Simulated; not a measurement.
# Optical response of a layer of TiBr (model structure)

Wanted: the polarisability per area and the absorbance of a TiBr (model structure) sheet. The structure is a model built here, which may or may not match a known phase.

Main program and level: unnamed code; DFT, PBE, plane-wave PAW, default files, scalar-relativistic, independent-particle optical response without local fields.

## 1. Starting point

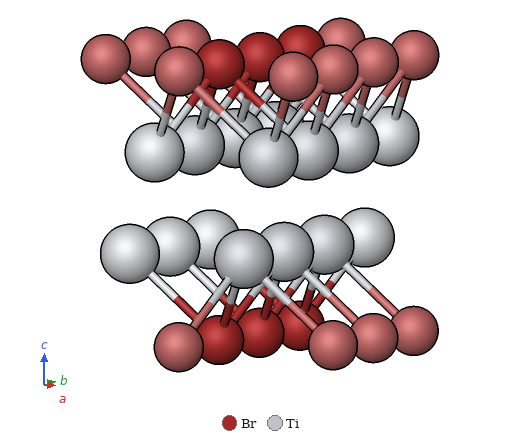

The cell as given, from the side, with the c axis up (bromine red, titanium light grey). 1×2×1 cells are drawn. Some periodic images of atoms are drawn too.

The cell holds 4 atoms: 2 Br and 2 Ti. Its edges and angles: a = 5.850 Å, b = 3.370 Å, c = 35.444 Å, α = 90.0°, β = 90.0°, γ = 150.0°. All Zr replaced by Ti in a single layer of ZrBr. Vacuum lies along c. The height across the vacuum is the one that the program set for its solve, not the one typed.

## 2. Relaxation

Spectra hang on bond lengths, so the cell is first brought to its minimum.

This step: DFT, PBE, plane-wave PAW, default files, scalar-relativistic, relaxation.

Contents of input.yaml:

```yaml
crystal:
  lattice:
    - [5.84969045, 0.0, 0.0]
    - [-2.91817661, 1.68479245, 0.0]
    - [0.0, 0.0, 22.10122998]
  atoms:
    - { symbol: Br, position: [0.33409926, 0.00229779, 0.63171261] }
    - { symbol: Br, position: [0.33148864, 0.99446593, 0.36828739] }
    - { symbol: Ti, position: [0.0, 0.0, 0.55036301] }
    - { symbol: Ti, position: [0.66558791, 0.99676372, 0.44963699] }
  periodic: [true, true, false]
kpoints:
  mp_grid: { grid: [15, 15, 1] }
scf:
  occupations: { method: fermi_dirac, width: 0.05 }
hamiltonian:
  xc: pbe
  pseudopotentials: { kind: paw }
output:
  forces: true
  stress: true
relax:
  f_tol: 0.02
  max_steps: 50
  cell: {}
```

Started as:

```sh
$ dft run input.yaml --threads 4 --pin off --max-ram 8192MiB --backend cpu --events-out ev --progress --plain --runs-dir out
```

Numbers of over 12 decimals in the logs are rounded to 6 here.

What it wrote:

```text
Warning: crystal.periodic: the lattice vector that does not repeat stood 0.000° off the slab's normal, 22.101 Å along it as the deck builds it. The run solves the slab on a vector along the normal, 35.444 Å long, with every atom where it was (on the deck's vector they left 16.28 Å outside them, and the widest stretch free of ions among them is 2.23 Å). A fractional position that the run reports is one of the run's ce [...]
crystal.periodic: the lattice vector that does not repeat stood 0.000° off the slab's normal, 22.101 Å along it as the deck builds it. The run solves the slab on a vector along the normal, 35.444 Å long, with every atom where it was (on the deck's vector they left 16.28 Å outside them, and the widest stretch free of ions among them is 2.23 Å). A fractional position that the run reports is one of the run's cell, which [...]
Engine: dft, x86_64-unknown-linux-gnu
Pseudopotentials: kind: paw
Pseudopotential: Br, paw, valence charge 7, recommended cutoff 420 eV (normal), Br.paw
Pseudopotential: Ti, paw, valence charge 12, recommended cutoff 420 eV (normal), Ti.paw
Functional definition: PBE
  parameter kappa = 0.804
  parameter beta = 0.066725
  exchange = pbe_x(kappa = kappa, mu = beta*pi^2/3)
  correlation = pbe_c(beta = beta)
Crystal: 4 atoms, lattice volume = 349.319 Å³
Basis set: ecut = 420 eV, 6867 PW (Γ), exchange–correlation on 80×48×480 points (8 copies of the dense FFT grid, shifted against one another)
Bands: 23, of which v1, the nominal top of the filled ones, is band 19 counted from 1 (18 counted from 0)
Symmetry: 4 space group operations
Space group: C2/m (ITA 12), of the structure as read, at distance tolerance 7.0e-5 Å
k-points: 64 of 225
Non-local potential: Br, projectors of the file, l = 0: 2, l = 1: 2, l = 2: 2
Non-local potential: Ti, projectors of the file, l = 0: 3, l = 1: 2, l = 2: 3, l = 3: 1
PAW form: soft (Blöchl's): semilocal exchange-correlation on the pseudo side does not see the compensation charge
PAW one-centre angular grid: Br, 110 points (default); XC on 64 Gauss nodes
PAW one-centre angular grid: Ti, 590 points (default); XC on 64 Gauss nodes
Initial density: superposition of atomic densities (neutral atoms: chi_scale 0, normalization atom), corrected by the library's trained network
Initial wavefunctions: pseudopotential atomic-orbital guess
Functional: x = pbe(κ = 0.804, μ = 0.219515), c = pbe(β = 0.066725)
SCF iter   1: F=—  HF=-10568.963867 eV  |F-HF|=—  |Δ(HF+E_count)|=         —  Δρ=2.37e-3  dr2=1.22e-2  ethr=1.77e-3  ⟨swp⟩=10.4  Hψ=9141  notcnv=0
preconditioner: auto → LDOS  [metal: Δε(μ)=0.126 eV  Ē_g=6.834 eV  σ=0.050 eV  W_gap=0.43  n_scr=20 (ndim 8)  ℏωp=9.3 eV  f_vac=0.728  D(μ)=1.14/eV (n_scr^D=8)  β→1.0]
SCF iter   2: F=—  HF=-10568.968860 eV  |F-HF|=—  |Δ(HF+E_count)|=   4.99e-3  Δρ=1.42e-3  dr2=1.61e-2  ethr=3.22e-5  ⟨swp⟩=3.3  Hψ=4349  notcnv=0
SCF iter   3: F=—  HF=-10568.968041 eV  |F-HF|=—  |Δ(HF+E_count)|=   8.19e-4  Δρ=9.22e-4  dr2=1.82e-2  ethr=3.22e-5  ⟨swp⟩=3.4  Hψ=3288  notcnv=0
SCF iter   4: F=—  HF=-10568.965607 eV  |F-HF|=—  |Δ(HF+E_count)|=   2.43e-3  Δρ=3.87e-4  dr2=2.12e-3  ethr=3.22e-5  ⟨swp⟩=2.0  Hψ=1878  notcnv=0
SCF iter   5: F=—  HF=-10568.965312 eV  |F-HF|=—  |Δ(HF+E_count)|=   2.95e-4  Δρ=8.47e-5  dr2=1.12e-4  ethr=5.59e-6  ⟨swp⟩=2.6  Hψ=2343  notcnv=0
SCF iter   6: F=—  HF=-10568.965302 eV  |F-HF|=—  |Δ(HF+E_count)|=   9.59e-6  Δρ=1.33e-5  dr2=9.14e-7  ethr=2.94e-7  ⟨swp⟩=3.2  Hψ=3013  notcnv=0
SCF iter   7: F=—  HF=-10568.965269 eV  |F-HF|=—  |Δ(HF+E_count)|=   3.33e-5  Δρ=3.42e-6  dr2=4.90e-8  ethr=2.63e-10  ⟨swp⟩=5.8  Hψ=9336  notcnv=0
SCF iter   8: F=-10568.965269 eV  HF=-10568.965269 eV  |F-HF|=1.84e-9  |Δ(HF+E_count)|=   2.72e-8  Δρ=8.03e-7  dr2=5.34e-9  ethr=1.29e-10  ⟨swp⟩=3.4  Hψ=6197  notcnv=0
SCF 1 converged in 8 iterations: F = -10568.965269 eV  dr2 = 5.34e-9
  greatest PAW one-centre occupation: 0.999 electrons in one spin orbital (limit 2), on the Ti atom at site 3 (counted from 0), in its partial waves of l = 0
relax step   1: F+E_penalty+E_count = -10568.96526894 eV  Δ(F+E_penalty+E_count) = +0.000e0 eV  max|allowed force component| = 5.226e-1 eV/Å  Δτ_max = 0.0000 Å  P = -1.889 N/m  Ω = 349.319 Å³  fix = [c, alpha, beta]  reactions: c -0.000 N/m; alpha -0.000, beta +0.000 N/m/rad  (8 SCF iters, dr2 threshold 1.00e-7 eV, accepted)
Crystal: 4 atoms, lattice volume = 345.235 Å³
Basis set: ecut = 420 eV, 6799 PW (Γ), exchange–correlation on 80×48×480 points (8 copies of the dense FFT grid, shifted against one another)
Initial density: handed on by an earlier stage of this run
Initial wavefunctions: those handed on with the density
iter 1 solved again at ethr=8.90e-4 eV; its pass at ethr=3.10e-3 eV (dr2=3.38e-1 eV) is discarded
SCF iter   1: F=—  HF=-10568.849519 eV  |F-HF|=—  |Δ(HF+E_count)|=         —  Δρ=6.99e-3  dr2=3.46e-1  ethr=8.90e-4  ⟨swp⟩=1.7  Hψ=13858  notcnv=0
preconditioner: auto → LDOS  [metal: Δε(μ)=0.137 eV  Ē_g=6.664 eV  σ=0.050 eV  W_gap=0.48  n_scr=20 (ndim 8)  ℏωp=9.4 eV  f_vac=0.741  D(μ)=1.12/eV (n_scr^D=8)  β→1.0]
SCF iter   2: F=—  HF=-10569.024409 eV  |F-HF|=—  |Δ(HF+E_count)|=   1.75e-1  Δρ=8.51e-3  dr2=1.38e0  ethr=8.90e-4  ⟨swp⟩=4.9  Hψ=3326  notcnv=0  recentre
SCF iter   3: F=—  HF=-10568.814670 eV  |F-HF|=—  |Δ(HF+E_count)|=   2.10e-1  Δρ=2.70e-3  dr2=6.54e-2  ethr=8.90e-4  ⟨swp⟩=4.1  Hψ=3443  notcnv=0
SCF iter   4: F=—  HF=-10568.808014 eV  |F-HF|=—  |Δ(HF+E_count)|=   6.66e-3  Δρ=4.95e-4  dr2=3.91e-4  ethr=1.72e-4  ⟨swp⟩=2.4  Hψ=2812  notcnv=0
SCF iter   5: F=—  HF=-10568.808426 eV  |F-HF|=—  |Δ(HF+E_count)|=   4.12e-4  Δρ=1.51e-4  dr2=4.22e-5  ethr=1.03e-6  ⟨swp⟩=3.2  Hψ=3129  notcnv=0
SCF iter   6: F=—  HF=-10568.808446 eV  |F-HF|=—  |Δ(HF+E_count)|=   1.99e-5  Δρ=7.32e-5  dr2=2.11e-5  ethr=1.11e-7  ⟨swp⟩=3.0  Hψ=3239  notcnv=0
SCF iter   7: F=—  HF=-10568.808438 eV  |F-HF|=—  |Δ(HF+E_count)|=   7.14e-6  Δρ=2.09e-5  dr2=1.50e-6  ethr=5.55e-8  ⟨swp⟩=2.8  Hψ=2948  notcnv=0
SCF iter   8: F=-10568.808438 eV  HF=-10568.808438 eV  |F-HF|=8.71e-8  |Δ(HF+E_count)|=   4.03e-7  Δρ=2.53e-6  dr2=2.63e-8  ethr=1.05e-9  ⟨swp⟩=7.5  Hψ=7370  notcnv=0
SCF 2 converged in 8 iterations: F = -10568.808438 eV  dr2 = 2.63e-8
relax step   2: F+E_penalty+E_count = -10568.80843811 eV  Δ(F+E_penalty+E_count) = +1.568e-1 eV  max|allowed force component| = 2.459e0 eV/Å  Δτ_max = 0.1954 Å  P = +0.245 N/m  Ω = 345.235 Å³  energy of the carried Pulay correction = +9.139e-5 eV  fix = [c, alpha, beta]  (8 SCF iters, dr2 threshold 4.00e-7 eV, rejected (line search))
Crystal: 4 atoms, lattice volume = 345.559 Å³
Basis set: ecut = 420 eV, 6815 PW (Γ), exchange–correlation on 80×48×480 points (8 copies of the dense FFT grid, shifted against one another)
iter 1 solved again at ethr=1.79e-4 eV; its pass at ethr=3.10e-3 eV (dr2=6.82e-2 eV) is discarded
SCF iter   1: F=—  HF=-10569.057548 eV  |F-HF|=—  |Δ(HF+E_count)|=         —  Δρ=4.33e-3  dr2=6.39e-2  ethr=1.79e-4  ⟨swp⟩=2.2  Hψ=13210  notcnv=0  defer=2
preconditioner: auto → LDOS  [metal: Δε(μ)=0.011 eV  Ē_g=7.127 eV  σ=0.050 eV  W_gap=0.06  n_scr=20 (ndim 8)  ℏωp=9.4 eV  f_vac=0.732  D(μ)=0.99/eV (n_scr^D=8)  β→1.0]
SCF iter   2: F=—  HF=-10569.086373 eV  |F-HF|=—  |Δ(HF+E_count)|=   2.88e-2  Δρ=4.24e-3  dr2=2.35e-1  ethr=1.68e-4  ⟨swp⟩=3.7  Hψ=3133  notcnv=0  defer=1  recentre
SCF iter   3: F=—  HF=-10569.055493 eV  |F-HF|=—  |Δ(HF+E_count)|=   3.09e-2  Δρ=2.07e-3  dr2=3.26e-2  ethr=1.68e-4  ⟨swp⟩=4.5  Hψ=3997  notcnv=0  defer=1
SCF iter   4: F=—  HF=-10569.052194 eV  |F-HF|=—  |Δ(HF+E_count)|=   3.30e-3  Δρ=3.75e-4  dr2=2.32e-4  ethr=8.58e-5  ⟨swp⟩=2.3  Hψ=2253  notcnv=0
SCF iter   5: F=—  HF=-10569.052275 eV  |F-HF|=—  |Δ(HF+E_count)|=   8.05e-5  Δρ=8.77e-5  dr2=9.45e-6  ethr=6.10e-7  ⟨swp⟩=3.7  Hψ=3541  notcnv=0
SCF iter   6: F=—  HF=-10569.052290 eV  |F-HF|=—  |Δ(HF+E_count)|=   1.54e-5  Δρ=2.04e-5  dr2=1.52e-6  ethr=2.49e-8  ⟨swp⟩=3.1  Hψ=3153  notcnv=0
SCF iter   7: F=—  HF=-10569.052292 eV  |F-HF|=—  |Δ(HF+E_count)|=   1.55e-6  Δρ=6.69e-6  dr2=8.67e-8  ethr=3.99e-9  ⟨swp⟩=3.0  Hψ=3083  notcnv=0
SCF iter   8: F=—  HF=-10569.052292 eV  |F-HF|=—  |Δ(HF+E_count)|=   2.22e-7  Δρ=1.87e-6  dr2=1.01e-8  ethr=2.28e-10  ⟨swp⟩=3.1  Hψ=3112  notcnv=0
SCF iter   9: F=—  HF=-10569.052292 eV  |F-HF|=—  |Δ(HF+E_count)|=   1.36e-8  Δρ=4.44e-7  dr2=6.83e-10  ethr=2.65e-11  ⟨swp⟩=3.9  Hψ=3505  notcnv=0
SCF iter  10: F=-10569.052292 eV  HF=-10569.052292 eV  |F-HF|=5.57e-10  |Δ(HF+E_count)|=   3.58e-9  Δρ=7.79e-8  dr2=1.09e-11  ethr=1.00e-12  ⟨swp⟩=8.4  Hψ=11768  notcnv=0
SCF 3 converged in 10 iterations: F = -10569.052292 eV  dr2 = 1.09e-11
relax step   3: F+E_penalty+E_count = -10569.05229177 eV  Δ(F+E_penalty+E_count) = -8.702e-2 eV  max|allowed force component| = 2.959e-1 eV/Å  Δτ_max = 0.0931 Å  P = -0.295 N/m  Ω = 345.559 Å³  energy of the carried Pulay correction = +8.410e-5 eV  fix = [c, alpha, beta]  reactions: c -0.000 N/m; alpha -0.000, beta +0.000 N/m/rad  (10 SCF iters, accepted)
[...]
relax step   4: F+E_penalty+E_count = -10569.05830852 eV  Δ(F+E_penalty+E_count) = -6.017e-3 eV  max|allowed force component| = 3.532e-2 eV/Å  Δτ_max = 0.0228 Å  P = +0.160 N/m  Ω = 343.764 Å³  energy of the carried Pulay correction = +1.246e-4 eV  fix = [c, alpha, beta]  reactions: c +0.000 N/m; alpha +0.000, beta -0.000 N/m/rad  (7 SCF iters, dr2 threshold 4.00e-7 eV, accepted)
[...]
relax step   5: F+E_penalty+E_count = -10569.05857648 eV  Δ(F+E_penalty+E_count) = -2.680e-4 eV  max|allowed force component| = 4.946e-3 eV/Å  Δτ_max = 0.0044 Å  P = +0.002 N/m  Ω = 344.316 Å³  energy of the carried Pulay correction = +1.121e-4 eV  fix = [c, alpha, beta]  reactions: c -0.000 N/m; alpha +0.000, beta -0.000 N/m/rad  (5 SCF iters, dr2 threshold 7.80e-8 eV, accepted)
Initial wavefunctions: pseudopotential atomic-orbital guess (no wavefunctions were taken with the density)
iter 1 solved again at ethr=1.39e-7 eV; its pass at ethr=3.10e-3 eV (dr2=5.29e-5 eV) is discarded
SCF iter   1: F=—  HF=-10569.058436 eV  |F-HF|=—  |Δ(HF+E_count)|=         —  Δρ=6.96e-6  dr2=4.29e-8  ethr=1.39e-7  ⟨swp⟩=7.4  Hψ=16934  notcnv=0
preconditioner: auto → LDOS  [metal: Δε(μ)=0.002 eV  Ē_g=7.005 eV  σ=0.050 eV  W_gap=0.01  n_scr=20 (ndim 8)  ℏωp=9.4 eV  f_vac=0.734  D(μ)=1.01/eV (n_scr^D=8)  β→1.0]
SCF iter   2: F=—  HF=-10569.058454 eV  |F-HF|=—  |Δ(HF+E_count)|=   1.88e-5  Δρ=2.40e-6  dr2=9.73e-8  ethr=1.13e-10  ⟨swp⟩=5.1  Hψ=5346  notcnv=0
SCF iter   3: F=—  HF=-10569.058454 eV  |F-HF|=—  |Δ(HF+E_count)|=  6.38e-10  Δρ=2.18e-6  dr2=1.13e-7  ethr=1.13e-10  ⟨swp⟩=3.2  Hψ=3131  notcnv=0
SCF iter   4: F=—  HF=-10569.058454 eV  |F-HF|=—  |Δ(HF+E_count)|=   1.17e-8  Δρ=6.44e-7  dr2=1.02e-8  ethr=1.13e-10  ⟨swp⟩=2.1  Hψ=2083  notcnv=0
SCF iter   5: F=—  HF=-10569.058454 eV  |F-HF|=—  |Δ(HF+E_count)|=   1.93e-9  Δρ=2.20e-7  dr2=9.42e-10  ethr=2.68e-11  ⟨swp⟩=2.7  Hψ=2268  notcnv=0
SCF iter   6: F=-10569.058454 eV  HF=-10569.058454 eV  |F-HF|=6.18e-11  |Δ(HF+E_count)|=  3.80e-10  Δρ=2.84e-8  dr2=1.00e-11  ethr=1.00e-12  ⟨swp⟩=8.9  Hψ=11347  notcnv=0
SCF 6 converged in 6 iterations: F = -10569.058454 eV  dr2 = 1.00e-11
relax step   6: F+E_penalty+E_count = -10569.05845446 eV  Δ(F+E_penalty+E_count) = +1.220e-4 eV  max|allowed force component| = 4.867e-3 eV/Å  Δτ_max = 0.0000 Å  P = +0.004 N/m  Ω = 344.316 Å³  fix = [c, alpha, beta]  reactions: c -0.000 N/m; alpha +0.000, beta -0.000 N/m/rad  stress off target by 1.59e-2 N/m on what of the cell is left free  SCF on the basis re-selected at this cell (its energy is not comparable with the rows above)  (6 SCF iters)
basis re-selected at this cell: Δ(F+E_penalty+E_count) = +1.220e-4 eV, ΔP = +0.002 N/m vs the last step (what re-selecting the basis moved, of the pressure what is left beyond the Pulay correction that the steps carried, after the strain that the cell walked since its last selection, with what the two solves' SCF thresholds leave and, on support functions, any second-order correction that the steps lacked; it is no m [...]
SCF converged after 6 iterations
Free energy (F): -10569.058454 eV
Harris-Foulkes:  -10569.058454 eV  (|F-HF|=6.18e-11)
Internal energy: -10569.049800 eV  (E = F + TS)
E sigma→0 (E₀):  -10569.054127 eV
Entropy (-TS):   -0.008654 eV (-2.164 meV/atom)
Fermi energy:    -3.807930 eV
--- Per-component energies (eV) ---
  E_band       = -913.100113
  E_kinetic    = 809.685203
  E_local      = -91167.677233  (includes V_loc(G=0)·N_el)
  E_nonlocal   = 157.238395
  E_hartree    = 45051.149335
  E_xc         = -723.722356
  E_vxc        = -450.858570  (∫ρ·V_xc dr)
  E_paw        = -6587.977822  (= ΣΔE_a)
  E_vpaw       = -363.787462  (= ΣTr[D̂ρ^β])
  E_aug_tail   = 0.000240  (compensation charges beyond the density's cutoff)
  E_ewald      = 41892.254437
  E_smearing   = -0.008654  (= −TS)
  E_closure    = 0.000000  (closes the sum)
  Σ components = -10569.058454   (vs F -10569.058454, Δ=0.00e0)
--- Forces (eV/Å), atoms counted from 1 ---
  atom   1  Br    -0.00008969     0.00015607     0.00198948
  atom   2  Br     0.00008969    -0.00015607    -0.00198948
  atom   3  Ti     0.00006435    -0.00011198    -0.00486746
  atom   4  Ti    -0.00006435     0.00011198     0.00486746
  max |Σ_I F_I| component: 0.00e0 eV/Å
--- 2D stress c σ (N/m, compression-positive) ---
       -0.001894      -0.010214      -0.000000
       -0.010214       0.010007       0.000000
       -0.000000       0.000000       0.000000
  P = ½ c Tr σ = 0.0041 N/m
--- Relaxed structure (5 steps of the walk, 4 accepted, 1 SCFs on fresh bases) ---
  F+E_penalty+E_count = -10569.05845446 eV   max|allowed force component| = 4.867e-3 eV/Å   (the final SCF, on the basis selected at the relaxed cell)
  cell:  # Å, volume = 344.3158 Å³
    - [5.801573, -0.010445, 0]
    - [-2.897181, 1.679650, 0]
    - [0, 0, 35.444043]
  atoms:
    - { symbol: Br, position: [0.332847, -0.00145986, 0.390854] }
    - { symbol: Br, position: [0.332741, 0.998224, 0.232699] }
    - { symbol: Ti, position: [-0.000522008, -0.00156602, 0.341251] }
    - { symbol: Ti, position: [0.666110, 0.998330, 0.282302] }
```

It took 29 s on 4 threads of Intel Xeon 6975P-C (Granite Rapids), shared host; peak memory 1.2 GiB; 1.8 min of CPU time.

With the open boundary the program solves in a cell lengthened to 35.4 Å along the normal; volumes below are of that cell.

Step by step:

```
step  energy less that of the first step (eV)  largest force component (eV/Å)  volume (Å³)
   1                                   0.0000                          0.5226       349.32
   2                                   0.1568                          2.4593       345.23
   3                                  -0.0870                          0.2959       345.56
   4                                  -0.0930                          0.0353       343.76
   5                                  -0.0933                          0.0049       344.32
  6*                                  -0.0932                          0.0049       344.32
```

Relaxation steps marked * repeat the geometry before them on a plane-wave basis chosen anew for their cell, so energy and pressure can jump there. Relaxation step 2 was tried and not accepted.

Forces are held to the 4 operations that the run works with; a distortion that breaks them can't arise in this run.

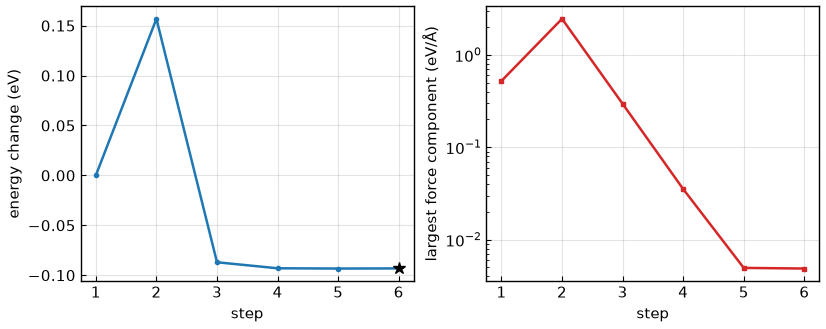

Energy and largest force along the relaxation. Stars mark steps on a basis chosen anew.

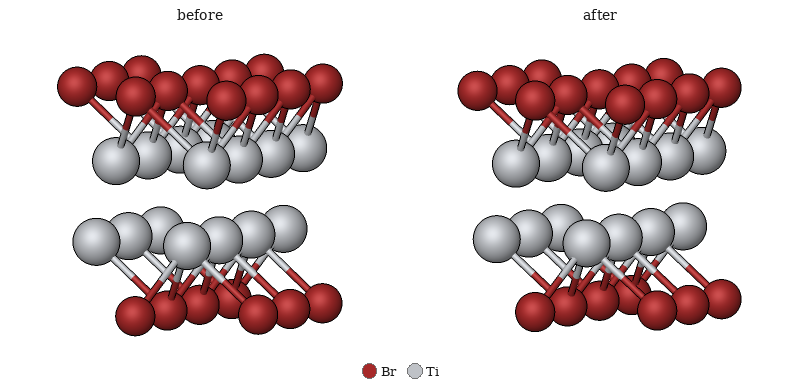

Before and after, at one scale.

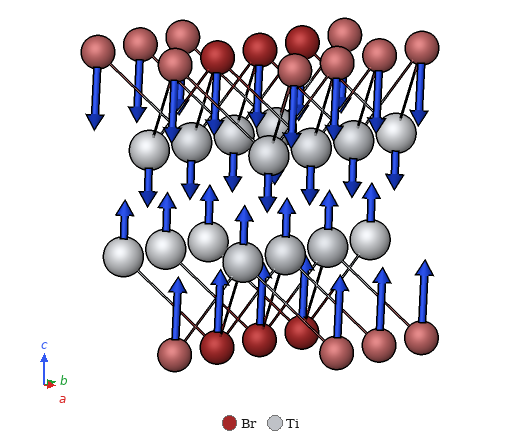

Displacements in the relaxation, exaggerated, measured against the changing cell; the longest in the cell stands for 0.11 Å. 1×2×1 cells are drawn. Some periodic images of atoms are drawn too.

```
cell as run  before  after  change
      a (Å)   5.850  5.802  -0.8 %
      b (Å)   3.370  3.349  -0.6 %
```

The atoms that moved most (Å, along periodic axes as changes of fractional coordinates times the final cell, across vacuum about the mean position):

```
atom      dx      dy      dz  length
 Br1   0.004  -0.006  -0.108   0.108
 Br2  -0.004   0.006   0.108   0.108
 Ti4  -0.002   0.003   0.068   0.068
 Ti3   0.002  -0.003  -0.068   0.068
```

Final coordinates:

```cif
data_structure
_symmetry_space_group_name_H-M 'P 1'
_symmetry_Int_Tables_number 1
_cell_length_a 5.8016
_cell_length_b 3.3489
_cell_length_c 35.4440
_cell_angle_alpha 90.000
_cell_angle_beta 90.000
_cell_angle_gamma 150.000
_cell_volume 344.32
loop_
_atom_site_label
_atom_site_type_symbol
_atom_site_fract_x
_atom_site_fract_y
_atom_site_fract_z
_atom_site_occupancy
Br1 Br 0.33285 0.99854 0.39085 1
Br2 Br 0.33274 0.99822 0.23270 1
Ti3 Ti 0.99948 0.99843 0.34125 1
Ti4 Ti 0.66611 0.99833 0.28230 1
```

The relaxation ends with a largest force component of 0.0049 eV/Å.

(Continued in part 2 of 2.)

[Logs are printed without paths, hosts, clocks, repeated set-up lines and the standing remarks that a program may print on its own settings, such as how far it seeks lower states.]

[Hosts, paths, dates, database ids (printed as entryN), source tags and the programs' standing remarks are cut or masked in the printed files.]
